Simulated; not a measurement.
# How the atoms sit in NaAsF₆

NaAsF₆, trigonal, space group R3̄ (No. 148), a = 4.946 Å and c = 13.923 Å. The picture shows the structure after relaxing cell and atoms with LDA.

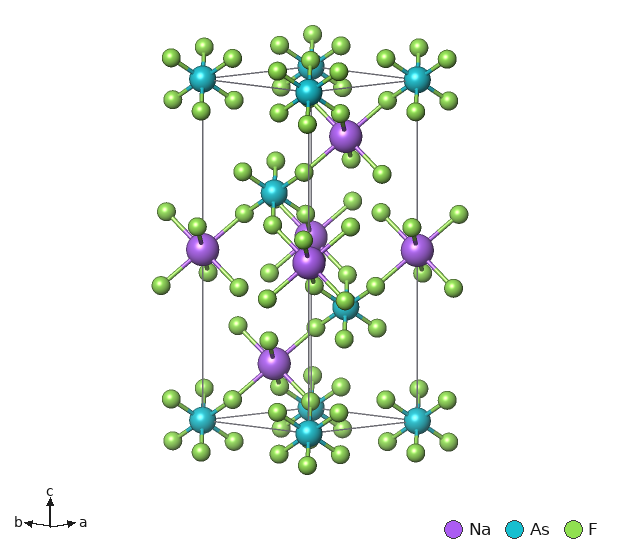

The frame is the conventional cell. Atoms beyond the cell are drawn where they complete the neighbours of those inside.

## Read from the plot

1. How many F atoms surround each Na, and how are they arranged?
2. How many F atoms surround each As, and how are they arranged?
3. And seen from F: to which atoms is it bound?

## Answers

1. Six F, at the corners of an octahedron, 2.24 Å away.
2. Six F, at the corners of a regular octahedron, 1.74 Å away.
3. To one As and one Na.

Whether NaAsF₆ takes this structure at room conditions isn't tested here.

The run (cell relaxation, LDA, NaAsF6, 8 atoms, k-mesh 6×6×6, cutoff 420 eV) took 32 s on 1 thread of AMD EPYC 9R45 (Zen 5), shared host.
